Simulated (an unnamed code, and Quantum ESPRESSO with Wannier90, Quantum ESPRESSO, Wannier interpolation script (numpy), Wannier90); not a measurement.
# ZrTi in the unnamed code and in Quantum ESPRESSO with Wannier90

Aim: run one cell of ZrTi through two programs and see how far the Hall conductivities agree.

Program: unnamed code, and Quantum ESPRESSO with Wannier90. Level of theory: PBE, plane waves, spinors with spin–orbit coupling; Wannier interpolation. Results are calculated unless marked as measured.

## (1) Starting point

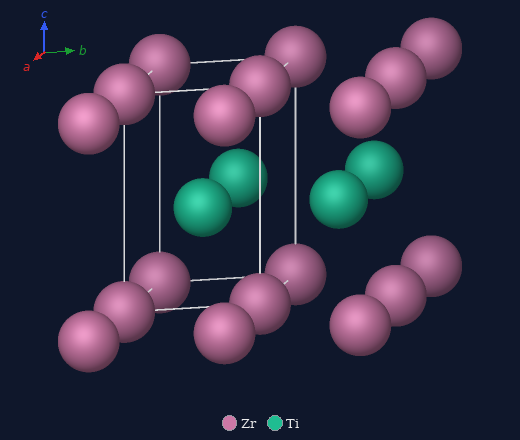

Start, viewed slightly off an axis; zirconium pink, titanium teal. 2×2×1 cells are drawn. Some periodic images of atoms are drawn too.

The cell is taken from the Materials Project. The cell comes from a database of computed structures and need not be a phase that has been made.

## (2) Self-consistent run, the unnamed code

Without spin–orbit coupling the spin Hall conductivity of a non-magnetic crystal vanishes, so the run uses two-component states. It also sets the energy scale for the windows of the Wannier step. A path through the zone is solved too, as a test for the model.

input.yaml reads:

```yaml
crystal:
  lattice:
    - [3.1089941869, 0.0, 0.0]
    - [-1.5544970934, 2.6924679461, 0.0]
    - [0.0, 0.0, 4.920467]
  atoms:
    - { symbol: Zr, position: [0.0, 0.0, 0.0] }
    - { symbol: Ti, position: [0.33333333, 0.66666667, 0.5] }
kpoints:
  mp_grid: { grid: [8, 8, 4] }
  band_path:
    path:
      - [0.0, 0.0, 0.0]
      - [0.5, 0.0, 0.0]
      - [0.3333333333, 0.3333333333, 0.0]
      - [0.0, 0.0, 0.0]
      - [0.0, 0.0, 0.5]
      - [0.5, 0.0, 0.5]
    npoints: 15
scf:
  occupations: { method: fermi_dirac, width: 0.05 }
  n_extra_bands: 30
  max_iter: 120
hamiltonian:
  xc: pbe
magnetization:
  noncollinear: true
  spin_orbit: true
output:
  write_bands: true
  eigenvalues: true
checkpoint:
  write: ck
```

The run is started by

```bash
dft run input.yaml --threads 2 --pin off --max-ram 6144MiB --backend cpu --events-out ev --progress --plain --runs-dir out
```

Numbers of over 12 decimals in the logs are rounded to 6 here.

What it wrote:

```text
scf.n_extra_bands = 30 over 24 filled bands (N_el = 24.0): the run solves 54 bands
Engine: dft, aarch64-unknown-linux-gnu
Pseudopotentials: kind: paw_fr
Pseudopotential: Zr, paw_fr, valence charge 12, recommended cutoff 420 eV (normal), Zr.paw#standard-fr
Pseudopotential: Ti, paw_fr, valence charge 12, recommended cutoff 420 eV (normal), Ti.paw#standard-fr
Functional definition: PBE
[...]
k-point 0: bands = [... 20 lower, 14.2068, 14.2068, 14.2522, 14.2522, 14.3963, 14.3963, 14.5303, 14.5303, ... 26 higher]
  k-point 1: bands = [... 20 lower, 13.8102, 13.8102, 14.0741, 14.0785, 14.1025, 14.1025, 14.1329, 14.1329, ... 26 higher]
  k-point 2: bands = [... 20 lower, 13.5353, 13.5353, 13.6013, 13.6013, 14.1078, 14.1078, 14.1359, 14.1359, ... 26 higher]
  k-point 29: bands = [... 20 lower, 12.5740, 12.5860, 12.9160, 12.9349, 13.2825, 13.2897, 13.4967, 13.5328, ... 26 higher]
[key lines of the parts left out:]
SCF converged after 10 iterations
Magnetization: |M| = 0.0000 μB,  M = (+0.0000, +0.0000, +0.0000) μB
Free energy (F): -6684.296081 eV
Fermi energy:    13.534864 eV
```

Elapsed: 34 s, on 2 threads of Arm Neoverse N1, shared host; peak memory 0.54 GiB.

Read from the output:

| Property | Result |
| --- | --- |
| Fermi energy | 13.53 eV |

The run, held to time reversal, converged; its Fermi energy lies at 13.53 eV on this program's zero.

## (3) The Wannier set

The dense sums are done on a tight-binding model made from this coarse mesh. The frozen window covers the Fermi energy, where the model has to be best; the outer window reaches high to give the trial orbitals states to project on.

Trial orbitals: Zr 5s, Zr 5p, Zr 4d, Ti 4s, Ti 4p and Ti 3d (36 spinor functions). The windows are counted from the Fermi energy of the run before: outer to 33.1 eV above it, frozen to 3.0 eV.

input.yaml, the sections that differ from step 2:

```yaml
kpoints:
  mp_grid: { grid: [8, 8, 4] }
checkpoint:
  read: ck
output:
  wannier:
    kmesh: [5, 5, 3]
    projections:
      - { species: Zr, l: s, shell: 5 }
      - { species: Zr, l: p, shell: 5 }
      - { species: Zr, l: d, shell: 4 }
      - { species: Ti, l: s, shell: 4 }
      - { species: Ti, l: p, shell: 4 }
      - { species: Ti, l: d, shell: 3 }
    seedname: w
    disentanglement:
      window: [7.53, 46.65]
      frozen_window: [7.53, 16.53]
      conv_tol: 1.0e-07
      mix: 1.0
    minimise: true
    conv_tol: 1.0e-05
    max_iter: 1500
    write_tb: true
# crystal, scf, hamiltonian, magnetization: as in step 2
```

What it wrote:

```text
Zr: the file doesn't list 5p, so it is added from the neutral free atom; the dataset's partial waves leave at most 3.6e-4 of an orbital's norm unspanned inside its sphere
Ti: the file doesn't list 4p, so it is added from the neutral free atom; the dataset's partial waves leave at most 2.0e-3 of an orbital's norm unspanned inside its sphere
[...]
Crystal: 2 atoms, lattice volume = 41.189 Å³
[...]
WARN: <dir> 3160 periodic images of 3004 elements of H(R) lie 4.88e-4 to 1.95e-3 Å beyond their element's nearest image, near the 9.77e-4 Å window within which an element is shared among its images; whether they share it moves the interpolated H(k) by 1.2e-1 eV (Frobenius norm, root mean square over the Brillouin zone); at the model's own mesh points H(k) does not change
[key lines of the parts left out:]
SCF converged after 3 iterations
Magnetization: |M| = 0.0000 μB,  M = (+0.0000, +0.0000, +0.0000) μB
Free energy (F): -6684.296081 eV
Fermi energy:    13.534863 eV
```

It took 97 s on 2 threads; peak memory 0.62 GiB; 3 min of CPU time.

Read from the output:

- gauge-invariant spread: 35.93 Å²
- total spread: 43.18 Å²
- line searches of the spread: 93
- subspace iterations: 106
- mean miss of frozen states between mesh points: 0.006630 eV

## (4) Berry-phase sums

Now the model is summed over the zone. Several meshes show the convergence; the finer ones use the symmetry of the state to skip equivalent points.

A script picks the subspace from the projections, lowers the spread by a short descent, and takes spin and orbital operators from the orthonormalised projections. Pairs of states closer than 0.02 eV are damped in the spin and orbital sums (the key broadening serves the optics alone). Meshes are rounded to multiples of the Wannier mesh, and the results are averaged over the point group, which imposes its zeros and equalities. The tops of the windows are set anew from the energies on the Wannier mesh. The key l_leaves_out drops the listed p shells from the orbital operator. 

berry.in reads:

```
seed = w
model = projections
fermi_energy = 13.53486
temperature = 300
threads = 2
electrons = 8
meshes = 25 25 15  50 50 30  75 75 45
reduce_mesh = true
outer_window = 7.53 46.17
frozen_window = 7.53 16.53
subspace_iterations = 15
spread_steps = 150
start = atomic
l_leaves_out = 2 5  # p shells of the metals
broadening = 0.1
plane = -0.5 -0.0 -0.5  1 0 0  0 0 1
plane_points = 61
node_window = 0.2
node_mesh = 14
bands_file = bands.tsv
path = 0 0 0  0.5 0 0  0.33333333 0.33333333 0  0 0 0  0 0 0.5  0.5 0 0.5
check_window = 1.5
```

The run is started by

```bash
python berry.py berry.in
```

What it wrote:

```text
Wannier interpolation of Berry-phase quantities

 bands 84, functions 36, k-points 75 (5 5 3), neighbours 8
 states in the outer window: 64 to 67; frozen: 14 to 20
 subspace: Omega_I = 36.7947 A^2 after 15 iterations; least singular value of the projections 5.75e-02; spread descent 150 steps; share on the trial orbitals 0.9883
 total spread 47.5908 A^2
   n      centre (A)                     spread (A^2)
   1   -0.3994    0.5104    0.5012     1.5686
   2   -0.4838    0.4302   -0.5269     1.5548
   3   -0.3714    0.4413   -0.5601     1.5470
   4   -0.4959    0.4204    0.5750     1.5501
   5    0.6157    0.2586    0.4923     1.5475
   6    0.5811    0.3078   -0.5302     1.5426
[...]
sums are averaged over 24 operations of the point group (12 with time reversal)
 Fermi level of the model for 8 electrons at 300 K: 13.5075 eV (-27 meV from the typed one)

 bands on the path within 1.5 eV of the Fermi level: miss against the run's own, r.m.s. 38.2 meV, largest 279 meV (1582 levels)
 model ready after 43 s

 anomalous Hall conductivity at the Fermi level (S/cm)
   mesh            T = 0: yz          zx          xy    |  T: yz          zx          xy       seconds   points summed
   25   25   15          0.0         0.0         0.0  |         0.0         0.0         0.0      23.6      9375
   50   50   30          0.0         0.0         0.0  |         0.0         0.0         0.0      15.9      6300
   75   75   45          0.0         0.0         0.0  |         0.0         0.0         0.0      42.5     16200
 mesh 25 25 15: spin Hall z:xy x:yz y:zx    -174.9     -12.3      53.7; orbital    2512.7    5370.4    5076.7; Nernst   0.000   0.000   0.000
 mesh 50 50 30: spin Hall z:xy x:yz y:zx    -180.4      -5.9      42.7; orbital    2526.9    5362.9    5058.7; Nernst   0.000   0.000   0.000
 mesh 75 75 45: spin Hall z:xy x:yz y:zx    -180.1      -4.0      41.7; orbital    2527.1    5369.3    5058.0; Nernst   0.000   0.000   0.000
 largest part removed by the averaging on the shifted mesh 25 25 15 (noise of model and mesh): ahc 9, shc 13, ohc 54

 at the Fermi level, T = 300 K: states below 8.000, density of states 1.977 /eV a cell
[...]
plasma energies xx yy zz (eV):    3.636    3.636    3.089
[...]
spin Hall conductivity ((hbar/e) S/cm); rows current, columns field
   x         0.0        0.0        0.0
             0.0        0.0       -4.0
             0.0      -41.7        0.0
   y         0.0        0.0        4.0
             0.0        0.0        0.0
            41.7        0.0        0.0
   z         0.0     -180.1        0.0
           180.1        0.0        0.0
             0.0        0.0        0.0
 orbital (atom-centred) Hall conductivity ((hbar/e) S/cm); rows current, columns field
   x         0.0        0.0        0.0
             0.0        0.0     5369.3
             0.0    -5058.0        0.0
   y         0.0        0.0    -5369.3
             0.0        0.0        0.0
          5058.0        0.0        0.0
   z         0.0     2527.1        0.0
         -2527.1        0.0        0.0
             0.0        0.0        0.0
[...]
curvature map on 61 x 61 points: largest |Omega| x y z (A^2)       32.4       52.6       23.5

 touching points of neighbouring bands within 0.2 eV: 39 found (16 s; the search isn't exhaustive)
    k (fractional)              lower band  E-EF (eV)  Chern number
  -0.0044  -0.1374  -0.4004        7       0.006 line or unresolved
  -0.0372   0.0622  -0.2831        5      -0.004 line or unresolved
   0.0000   0.0000  -0.3333        5       0.078 line or unresolved
  -0.2680  -0.1201  -0.4935        9       0.113 line or unresolved
   0.1475   0.3001   0.2930        9       0.168 line or unresolved
   0.1405  -0.1368   0.0077        7       0.139 line or unresolved
   0.0096  -0.0155   0.3431        5       0.061 line or unresolved
  -0.1497  -0.4775  -0.2982        9       0.065 line or unresolved
  -0.1468   0.0289   0.3864        7       0.064 line or unresolved
   0.0000   0.0000   0.3333        5       0.078 line or unresolved
   0.3780   0.4711  -0.2509        9       0.139 line or unresolved
  -0.2011   0.0450  -0.1224        7      -0.175 line or unresolved
  -0.3484  -0.3498  -0.2776       10       0.067       -1
   0.0286  -0.0453   0.2855        5       0.048 line or unresolved
  -0.1448   0.3134  -0.4861        9       0.151 line or unresolved
  -0.1497  -0.1826   0.4874        9       0.122 line or unresolved
   0.2679   0.2482   0.4967       11       0.105 line or unresolved
   0.1705   0.1389   0.4826        9       0.155 line or unresolved
  -0.2416  -0.4785   0.4957       11       0.084 line or unresolved
   0.2178   0.4351  -0.4994       11       0.119 line or unresolved
   0.3142  -0.1664  -0.4840        9       0.149 line or unresolved
   0.1415   0.0290   0.0170        6      -0.045 line or unresolved
  -0.0351   0.1724   0.0180        6      -0.043 line or unresolved
   0.4696   0.2409   0.4870       11       0.076 line or unresolved
   0.2190   0.3479  -0.4998       11       0.119 line or unresolved
  -0.2145  -0.3530  -0.4998       11       0.137 line or unresolved
   0.0068  -0.1598   0.0147        6      -0.028 line or unresolved
  -0.3591  -0.3167   0.2561       11       0.106 line or unresolved
  -0.3165  -0.3487  -0.2536       11       0.103 line or unresolved
   0.3852   0.3058  -0.2406       11       0.150 line or unresolved
  -0.3584  -0.3183  -0.2464       11       0.115 line or unresolved
   0.2628   0.4832  -0.4740       11       0.093 line or unresolved
   0.3134   0.3466   0.2816       10       0.054 line or unresolved
   0.3079   0.3479  -0.2886       10       0.053       +1
   0.1538  -0.1545   0.0132        6      -0.010 line or unresolved
   0.0379  -0.1736  -0.0182        6      -0.046 line or unresolved
  -0.0093   0.1610  -0.0138        6      -0.028 line or unresolved
  -0.1462  -0.0190  -0.0165        6      -0.033 line or unresolved
   0.1859  -0.1290  -0.0125        6      -0.099 line or unresolved

 done after 150 s
```

Elapsed: 2.5 min, on 2 threads; peak memory 0.4 GiB; 4 min of CPU time.

Counting electrons on the dense mesh moves the Fermi energy by -27 meV from the typed one; the mesh and smearing of the self-consistent run and the miss of the model all enter. All sums of the script use the moved value.

The model follows the run's bands within 1.5 eV of the Fermi energy to 38 meV r.m.s. and 279 meV at worst, inside the 50 and 400 meV that were set as limits.

On the meshes from coarse to fine the spin Hall component z:xy at 300 K reads -175, -180 and -180 (hbar/e) S/cm. The last step changes it by under 1 %, so at the Fermi energy the sum has settled for this model.

T = 300 K, mesh [75, 75, 45]. Spin Hall conductivity against shift of the Fermi energy, zero at the neutral filling; values in (hbar/e) S/cm:

```csv
shift of the Fermi energy (eV),z:xy,x:yz,y:zx
-1.50,78.3,187,66.1
-1.25,-82.1,105,-1.6
-1.00,-49.5,113,66.4
-0.75,-49.6,68.8,199
-0.50,-167,0.4,110
-0.25,-190,-12.7,-8.8
0.00,-180,-4.00,41.7
0.25,-51.4,-326,-32.8
0.50,-243,-464,-58.4
0.75,-478,-892,-530
1.00,-97.3,-215,-68.8
1.25,53,-292,-86.3
1.50,51.8,-171,116
```

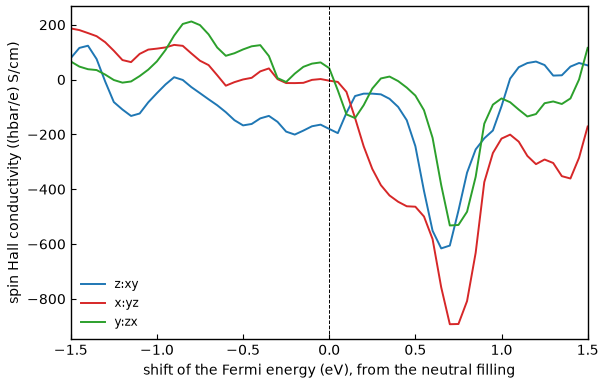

Spin Hall conductivity, plotted against shift of the Fermi energy.

## (5) SCF on spinors, Quantum ESPRESSO

The second program starts from the same cell.

scf.in reads:

```
&control
  calculation = 'scf', prefix = 'w', outdir = './tmp', pseudo_dir = './pseudo'
/
&system
  ibrav = 0, nat = 2, ntyp = 2
  ecutwfc = 71
  occupations = 'smearing', smearing = 'fd', degauss = 0.003675
  nbnd = 55
  noncolin = .true., lspinorb = .true.
/
&electrons
  conv_thr = 1e-09, mixing_beta = 0.4, mixing_mode = 'plain', electron_maxstep = 100
/
CELL_PARAMETERS angstrom
 3.10899419 0.00000000 0.00000000
 -1.55449709 2.69246795 0.00000000
 0.00000000 0.00000000 4.92046700
ATOMIC_SPECIES
 Zr 1.0 Zr.upf
 Ti 1.0 Ti.upf
ATOMIC_POSITIONS crystal
 Zr 0.00000000 0.00000000 0.00000000
 Ti 0.33333333 0.66666667 0.50000000
K_POINTS automatic
 8 8 4 0 0 0
```

The run is started by

```bash
OMP_NUM_THREADS=1 mpirun -n 2 pw.x -nk 2 -in scf.in > scf.out
```

What it wrote:

```text
[excerpt: banner, timings and solver notes left out]
Program PWSCF v.7.5 starts
     bravais-lattice index     =            0
     lattice parameter (alat)  =       5.8751  a.u.
     unit-cell volume          =     277.9543 (a.u.)^3
     number of atoms/cell      =            2
     number of atomic types    =            2
     number of electrons       =        24.00
     number of Kohn-Sham states=           55
[...]
Called by electrons:
     Called by c_bands:
     Called by *egterg:
     Called by h_psi:
     General routines
     Parallel routines
=------------------------------------------------------------------------------=
   JOB DONE.
=------------------------------------------------------------------------------=
=------------------------------------------------------------------------------=
   JOB DONE.
=------------------------------------------------------------------------------=
[key lines of the parts left out:]
!    total energy              =    -219.92848539 Ry
the Fermi energy is    13.6156 ev
convergence has been achieved in  10 iterations
```

Numbers from this step:

| Property | Result |
| --- | --- |
| Fermi energy | 13.62 eV |

The run, held to time reversal, converged; its Fermi energy lies at 13.62 eV on this program's zero.

## (6) States on the Wannier mesh

This interface needs every point of a uniform mesh, without symmetry, and many empty states for the outer window.

nscf.in reads:

```
&control
  calculation = 'nscf', prefix = 'w', outdir = './tmp', pseudo_dir = './pseudo', verbosity = 'low'
/
&system
  ibrav = 0, nat = 2, ntyp = 2
  ecutwfc = 71
  occupations = 'smearing', smearing = 'fd', degauss = 0.003675
  nbnd = 90
  noncolin = .true., lspinorb = .true.
  nosym = .true., noinv = .true.
/
&electrons
  conv_thr = 1e-09, mixing_beta = 0.4, mixing_mode = 'plain', electron_maxstep = 100, diago_full_acc = .true.
/
CELL_PARAMETERS angstrom
 3.10899419 0.00000000 0.00000000
 -1.55449709 2.69246795 0.00000000
 0.00000000 0.00000000 4.92046700
ATOMIC_SPECIES
 Zr 1.0 Zr.upf
 Ti 1.0 Ti.upf
ATOMIC_POSITIONS crystal
 Zr 0.00000000 0.00000000 0.00000000
 Ti 0.33333333 0.66666667 0.50000000
K_POINTS crystal
75
 0.0000000000 0.0000000000 0.0000000000 0.01333333
 0.0000000000 0.0000000000 0.3333333333 0.01333333
 0.0000000000 0.0000000000 0.6666666667 0.01333333
 ... (the rest of the uniform mesh)
```

The run is started by

```bash
OMP_NUM_THREADS=1 mpirun -n 2 pw.x -nk 2 -in nscf.in > nscf.out
```

What it wrote:

```text
[excerpt: banner, timings and solver notes left out]
[banner, memory and clock lines left out]
     bravais-lattice index     =            0
     lattice parameter (alat)  =       5.8751  a.u.
     unit-cell volume          =     277.9543 (a.u.)^3
     number of atoms/cell      =            2
     number of atomic types    =            2
     number of electrons       =        24.00
     number of Kohn-Sham states=           90
     kinetic-energy cutoff     =      71.0000  Ry
     charge density cutoff     =     284.0000  Ry
[...]
33.5942  33.6348  34.2991  34.3387  35.6171  35.6674  37.2395  37.2827
    38.6805  38.7533  38.9647  39.0035  40.5238  40.5276  41.0998  41.1106
    42.4770  42.4987  44.0366  44.0443  44.8418  44.8701  45.4117  45.4276
    45.8185  45.8260  47.8453  47.8586  49.2941  49.3309  50.5831  50.5848
    50.9170  50.9828
     the Fermi energy is    13.5078 ev
     (compare with:    13.6156 eV, computed in scf)
     XML data file, pseudopotentials, collected wavefunctions
```

## (7) The interface to Wannier90

Overlaps between neighbouring points give spreads and the position operator; the spin matrices serve the spin current.

pw2wan.in reads:

```
&inputpp
  outdir = './tmp', prefix = 'w', seedname = 'w'
  write_mmn = .true., write_amn = .true., write_spn = .true., spn_formatted = .true.
/
```

The run is started by

```bash
OMP_NUM_THREADS=1 mpirun -n 2 pw2wannier90.x -in pw2wan.in > pw2wannier90.out
```

What it wrote:

```text
[excerpt: banner, timings and solver notes left out]
[banner, memory and clock lines left out]
     Reading nscf_save data
     ./tmp/w.save/
     IMPORTANT: XC functional enforced from input :
     Exchange-correlation= PBE
                           (   1   4   3   4   0   0   0)
     Any further DFT definition will be discarded
     Please, verify this is what you really want
     Reading collected, re-writing distributed wavefunctions
      Spin CASE ( non-collinear )
  Wannier mode is: standalone
  -----------------
  *** Reading nnkp
  -----------------
[...]
0.000000    0.000000    0.000000  1  1  1    1.000000
[... cut ...]
  *** Compute  A projections
  Number of local k points =       75
  AMN calculated
  ---------------
  *** Compute  M
  ---------------
  Number of local k points =       75
  MMN calculated
  ------------------
  *** Compute  Spin
  ------------------
  Number of local k points =       75
  SPIN calculated
  *** Orbital terms are not computed
  *** SHC terms are not computed
  ----------------
  *** Write bands
  ----------------
  *** Plot info is not printed
  *** Parity info is not printed
  ------------
  *** Stop pp
  ------------
     Internal routines:
     Internal routines:
```

(Part 1 of 2 ends here.)

[Logs and program files are shortened in this print: banners, set-up blocks, solver, clock and traceback lines can be left out without a mark of their own.]

[Logs are printed without paths, hosts, clocks, repeated set-up lines and the standing remarks that a program may print on its own settings, such as how far it seeks lower states.]

[Hosts, paths, dates, database ids (printed as entryN), source tags and the programs' standing remarks are cut or masked in the printed files.]

[Where a cell is said to come from a database of computed structures, the database is the Materials Project.]

[Lattice constants of own cells that a recipe calls measured were typed without a cited source.]
